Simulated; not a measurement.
# CaSnO3 (Megawite): spin-orbit coupling beyond the local functionals

Aim: the spin-orbit change of the gap of CaSnO3 (Megawite).

Method: density functionals with and without spin-orbit coupling, plane waves, PAW, in the unnamed code.

### 1. Starting point

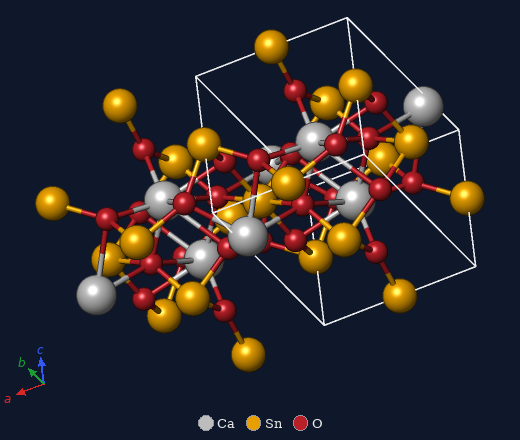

Start, viewed from a free direction; calcium light grey, tin orange, oxygen red. 2×1×1 cells are drawn. Some periodic images of atoms are drawn too.

The cell and positions come from the Crystallography Open Database and are kept as given unless a step says otherwise. The default PAW set here is soft_2. Its files were made with PBE.

### 2. HSE06, 2×2×2 mesh

This step: DFT, HSE06, plane waves, PAW.

The input, input.yaml:

```yaml
crystal:
  lattice:
    - [5.681, 0.0, 0.0]
    - [0.0, 7.906, 0.0]
    - [0.0, 0.0, 5.532]
  atoms:
    - { symbol: Ca, position: [0.0509, 0.25, 0.9869] }
    - { symbol: Ca, position: [0.9491, 0.75, 0.0131] }
    - { symbol: Ca, position: [0.4491, 0.75, 0.4869] }
    - { symbol: Ca, position: [0.5509, 0.25, 0.5131] }
    - { symbol: Sn, position: [0.5, 0.0, 0.0] }
    - { symbol: Sn, position: [0.5, 0.5, 0.0] }
    - { symbol: Sn, position: [0.0, 0.0, 0.5] }
    - { symbol: Sn, position: [0.0, 0.5, 0.5] }
    - { symbol: O, position: [0.4615, 0.25, 0.0994] }
    - { symbol: O, position: [0.5385, 0.75, 0.9006] }
    - { symbol: O, position: [0.0385, 0.75, 0.5994] }
    - { symbol: O, position: [0.9615, 0.25, 0.4006] }
    - { symbol: O, position: [0.2981, 0.0514, 0.6992] }
    - { symbol: O, position: [0.7019, 0.5514, 0.3008] }
    - { symbol: O, position: [0.2019, 0.9486, 0.1992] }
    - { symbol: O, position: [0.7981, 0.4486, 0.8008] }
    - { symbol: O, position: [0.7019, 0.9486, 0.3008] }
    - { symbol: O, position: [0.2981, 0.4486, 0.6992] }
    - { symbol: O, position: [0.7981, 0.0514, 0.8008] }
    - { symbol: O, position: [0.2019, 0.5514, 0.1992] }
kpoints:
  mp_grid: { grid: [2, 2, 2] }
  band_path:
    path:
      - [0.0, 0.0, 0.0]
      - [0.5, 0.0, 0.0]
      - [0.5, 0.5, 0.0]
      - [0.0, 0.5, 0.0]
      - [0.0, 0.0, 0.5]
      - [0.5, 0.0, 0.5]
      - [0.5, 0.5, 0.5]
      - [0.0, 0.5, 0.5]
    npoints: 1
hamiltonian:
  xc: hse06
scf:
  occupations: { method: fixed }
  n_extra_bands: 10
output:
  eigenvalues: true
```

Run with:

```
$ dft run input.yaml --threads 24 --pin off --max-ram 82944MiB --backend cuda --events-out ev --progress --plain --runs-dir out --devices 1 --max-vram 78GiB
```

Numbers of over 12 decimals in the logs are rounded to 6 here.

Output:

```text
scf.n_extra_bands = 10 over 84 filled bands (N_el = 168.0): the run solves 94 bands
exact exchange: scf.exx.singularity resolves to wigner_seitz, which cuts the screened interaction at the faces of the exchange supercell's Wigner-Seitz cell, so that each pair interacts once, at the shortest of its separations (the periodic images that this leaves out come, for a point-like exchange hole, to about 0.001 eV on a filled level). The cut falls within the interaction's reach, and what an exchange supercel [...]
GPUs: using 1 of 1 available (devices: 1).
Engine: dft, aarch64-unknown-linux-gnu
Pseudopotentials: kind: paw
Pseudopotential: Ca, paw, valence charge 10, recommended cutoff 420 eV (normal), Ca.paw
Pseudopotential: Sn, paw, valence charge 14, recommended cutoff 420 eV (normal), Sn.paw
Pseudopotential: O, paw, valence charge 6, recommended cutoff 420 eV (normal), O.paw
Functional definition: HSE06
  parameter a = 0.25
  parameter omega = 0.11/bohr
  exchange = pbe_x - a*pbe_x_sr(omega) + a*exact_x_sr(omega)
  correlation = pbe_c
davidson cushion auto → on  (no smearing: the cushion is to keep the highest requested band from converging to the state above it; pin scf.eigensolver.cushion to override)
[...]
Crystal: 20 atoms, lattice volume = 248.464 Å³
Basis set: ecut = 420 eV, 4871 PW (Γ)
Bands: 94, of which v1, the nominal top of the filled ones, is band 84 counted from 1 (83 counted from 0)
Symmetry: 8 space group operations
Space group: Pnma (ITA 62), of the structure as read, at distance tolerance 6.3e-5 Å
k-points: 8
Non-local potential: Ca, projectors of the file, l = 0: 3, l = 1: 2, l = 2: 2
Non-local potential: Sn, projectors of the file, l = 0: 2, l = 1: 2, l = 2: 2, l = 3: 2
Non-local potential: O, projectors of the file, l = 0: 2, l = 1: 2, l = 2: 1
PAW form: soft (Blöchl's): semilocal exchange-correlation on the pseudo side does not see the compensation charge
PAW frozen core: Ca, regenerated for the run's functional, and the local potential with it (the file was generated under x = pbe(κ = 0.804, μ = 0.219515), c = pbe(β = 0.066725))
PAW frozen core: Sn, regenerated for the run's functional, and the local potential with it (the file was generated under x = pbe(κ = 0.804, μ = 0.219515), c = pbe(β = 0.066725))
PAW frozen core: O, regenerated for the run's functional, and the local potential with it (the file was generated under x = pbe(κ = 0.804, μ = 0.219515), c = pbe(β = 0.066725))
PAW one-centre angular grid: Ca, 110 points (default); XC on 64 Gauss nodes
PAW one-centre angular grid: Sn, 590 points (default); XC on 64 Gauss nodes
PAW one-centre angular grid: O, 110 points (default); XC on 96 Gauss nodes
Initial density: superposition of atomic densities (neutral atoms: chi_scale 0, normalization atom), corrected by the library's trained network
Initial wavefunctions: pseudopotential atomic-orbital guess
[...]
Functional: x = pbe(κ = 0.804, μ = 0.219515), c = pbe(β = 0.066725), warm-up for x = pbe(κ = 0.804, μ = 0.219515) + 0.25 (exact − pbe) at short range (hse, ω = 0.207870 Å⁻¹), c = pbe(β = 0.066725); HSE06 as pw.x's `hse` composes it (authors' and Libxc's form: `xc: wpbeh`)
[...]
hybrid outer 1: dexx = +1.004e-1 eV, tail = 5.15e-4 eV
[...]
SCF 3 converged in 5 iterations: F = -38206.015558 eV  dr2 = 1.89e-8
[...]
hybrid outer 2: dexx = +1.013e-5 eV, tail = 2.32e-7 eV, Δε = 4.37e-3 eV (about 1.27e-4 eV left of the loop's levels)
[...]
Free energy (F): -38206.015556 eV
Frozen-core exchange: fock
Harris-Foulkes:  -38206.015556 eV  (|F-HF|=9.46e-10)
Internal energy: -38206.015556 eV  (E = F + TS)
E sigma→0 (E₀):  -38206.015556 eV
Fermi energy:    7.550379 eV
--- Per-component energies (eV) ---
  E_band       = -925.966768
  E_kinetic    = 3999.668817
  E_local      = -9177.213247  (includes V_loc(G=0)·N_el)
  E_nonlocal   = 696.292652
  E_hartree    = 4146.581416
  E_xc         = -2347.977256
  E_vxc        = -1749.034716  (∫ρ·V_xc dr)
  E_exx        = -498.005112  (= α·E_x^exact, valence–valence)
  E_paw        = -22067.401073  (= ΣΔE_a)
  E_vpaw       = -1992.858575  (= ΣTr[D̂ρ^β])
  E_aug_tail   = 0.029289  (compensation charges beyond the density's cutoff)
  E_ewald      = -12958.097713
  E_core_change = 0.106672  (= ΣΔE_core)
  E_smearing   = -0.000000  (= −TS)
  E_closure    = -0.000000  (closes the sum)
  Σ components = -38206.015556   (vs F -38206.015556, Δ=7.28e-12)
--- Band table (eV; the first three rows and the last of 8) ---
  k-point 0: bands = ["-32.4955", "-32.4898", "-32.4816", "-32.4766", "-14.1694", "-14.1401", "-14.1093", "-13.9816", "-13.8121", "-13.3834", "-13.3801", "-13.3799", "-13.1552", "-13.1533", "-13.1532", "-13.1227", "-13.1180", "-13.1031", "-13.0976", "-13.0933", "-13.0816", "-13.0680", "-13.0642", "-13.0607", "-12.5573", "-12.5389", "-12.4632", "-12.1972", "-12.1928", "-12.1617", "-12.1488", "-12.1238", "-12.0876", "- [...]
  k-point 1: bands = ["-32.4889", "-32.4889", "-32.4827", "-32.4827", "-14.0545", "-14.0545", "-13.8367", "-13.8367", "-13.7965", "-13.7965", "-13.5839", "-13.5839", "-13.1360", "-13.1360", "-13.1160", "-13.1160", "-13.1137", "-13.1137", "-13.0956", "-13.0956", "-13.0915", "-13.0915", "-13.0760", "-13.0760", "-12.5141", "-12.5141", "-12.3885", "-12.3885", "-12.3731", "-12.3731", "-12.1738", "-12.1738", "-12.1020", "- [...]
  k-point 2: bands = ["-32.4927", "-32.4927", "-32.4791", "-32.4791", "-14.1227", "-14.1227", "-13.9870", "-13.9870", "-13.7213", "-13.7213", "-13.3818", "-13.3818", "-13.1443", "-13.1443", "-13.1273", "-13.1273", "-13.1202", "-13.1202", "-13.1035", "-13.1035", "-13.0876", "-13.0876", "-13.0630", "-13.0630", "-12.4898", "-12.4898", "-12.3526", "-12.3526", "-12.2809", "-12.2809", "-12.0957", "-12.0957", "-12.0906", "- [...]
  k-point 7: bands = ["-32.4857", "-32.4857", "-32.4857", "-32.4857", "-13.9978", "-13.9978", "-13.9978", "-13.9978", "-13.6603", "-13.6603", "-13.6603", "-13.6603", "-13.1264", "-13.1264", "-13.1264", "-13.1264", "-13.0997", "-13.0997", "-13.0997", "-13.0997", "-13.0809", "-13.0809", "-13.0809", "-13.0809", "-12.5105", "-12.5105", "-12.5105", "-12.5105", "-12.2511", "-12.2511", "-12.2511", "-12.2511", "-12.0474", "- [...]
```

Elapsed: 9.4 s, on 1 × NVIDIA GB200 (shared by 2 runs) with 24 threads of Arm Neoverse V2, shared host; peak memory 1.6 GiB.

This step gave:

```
gap                     : 4.167 eV
valence top at          : U
conduction bottom at    : Γ
least direct gap        : 4.257 eV
exact-exchange fraction : 0.25
```

The gap is indirect, with the least direct gap 0.09 eV higher.

### 3. HSE06+SOC, 2×2×2 mesh

The many-body steps leave out spin-orbit coupling, so its effect is taken from a two-component run, with twice the bands.

This step: DFT, HSE06 with spin-orbit coupling, plane waves, PAW.

Edit input.yaml of step 2 so:

```diff
@@ -43,3 +43,6 @@
   occupations: { method: fixed }
-  n_extra_bands: 10
+  n_extra_bands: 20
+magnetization:
+  noncollinear: true
+  spin_orbit: true
 output:
```

Output:

```text
[...]
GPUs: using 1 of 1 available (devices: 1).
[...]
non-collinear run that drives no moment, with spin-orbit: no starting moment large enough to seed its density (crystal.atoms[].spin), no starting occupations that ask for one, no magnetisation constraint and no magnetic field, so the semilocal B_xc is pinned to zero
[...]
Crystal: 20 atoms, lattice volume = 248.464 Å³
Basis set: ecut = 420 eV, 4871 PW (Γ)
Bands: 188, of which v1, the nominal top of the filled ones, is band 168 counted from 1 (167 counted from 0)
Symmetry: 8 space group operations + 8 with time reversal
[...]
k-points: 8
Projection manifold: j_resolved (fully-relativistic pseudo-atomic orbitals)
[...]
hybrid outer 1: dexx = +9.934e-2 eV, tail = 4.07e-4 eV
[...]
SCF 3 converged in 5 iterations: F = -38197.511728 eV  dr2 = 1.94e-8
[...]
```

It took 28 s on 1 × NVIDIA GB200 (shared by 2 runs) with 24 threads; peak memory 3.1 GiB.

Numbers from this step:

```yaml
gap: 4.170 eV
valence_top_at: U
conduction_bottom_at: Γ
least_direct_gap: 4.258 eV
exact_exchange_fraction: 0.25
```

The gap is that of HSE06.

### 4. Together

Times are wall times on 1 × NVIDIA GB200 (shared by 2 runs) with 24 threads of Arm Neoverse V2, shared host, good to a factor of about two.

| level | gap (eV) | with coupling (eV) | change (eV) | time | with coupling |
| --- | --- | --- | --- | --- | --- |
| HSE06 | 4.17 | 4.17 | +0.002 | 9.4 s | 28 s |

### 5. Outcome

| Item | Value |
| --- | --- |
| HSE06 | 4.17 eV |
| HSE06+SOC | 4.17 eV |

Spin-orbit coupling changes the gap by +0.002 eV and the least direct gap by +0.001 eV.

[Paths, hosts, dates, memory and timing lines, banners, echoed tables and standing remarks are left out of the program output.]

[Logs are printed without paths, hosts, clocks, repeated set-up lines and the standing remarks that a program may print on its own settings, such as how far it seeks lower states.]

[Runs of the session that timed out or met a known fault of the program may be left out.]

[Cells called generated may have been cut or substituted from an entry of the Crystallography Open Database or the Materials Project.]

[Hosts, paths, dates, database ids (printed as entryN), source tags and the programs' standing remarks are cut or masked in the printed files.]
